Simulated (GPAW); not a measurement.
# MgO: electron bands

MgO (space group P6₃mc, No. 186); a = 3.308 Å and c = 4.983 Å. The plot shows bands calculated in GPAW with the LDA functional (a plane-wave cutoff of 600 eV). Dots are the computed points. Zero is the top of the valence band.

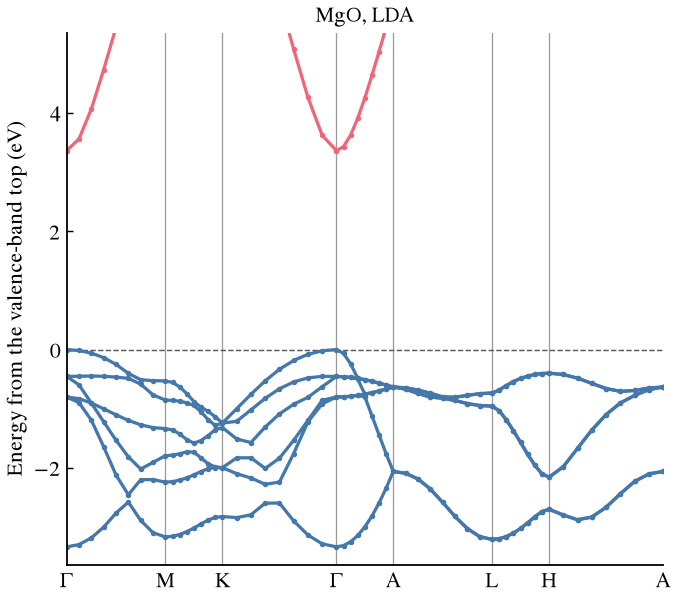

Both band edges lie at Γ on this path. The smallest gap on the path, 3.37 eV, is a vertical one to within 0.01 eV. The top valence bands (6 of them) reach down to −3.3 eV. LDA as a rule gives too small a gap, so the measured one is probably larger. MgO normally takes another structure (Fm3̄m).

Measured cost of this study's runs, whether or not they are used above (GPAW, LDA, MgO, 4 atoms, cutoff 600 eV), all on 4 MPI ranks of Arm Neoverse V1, shared host:

| run | k-mesh | wall time |
| --- | --- | --- |
| SCF | 9×9×6 | 12 s |
| bands | – | 12 s |

Each time is that of one step. Some steps read the files of earlier runs, which need not all be listed here.
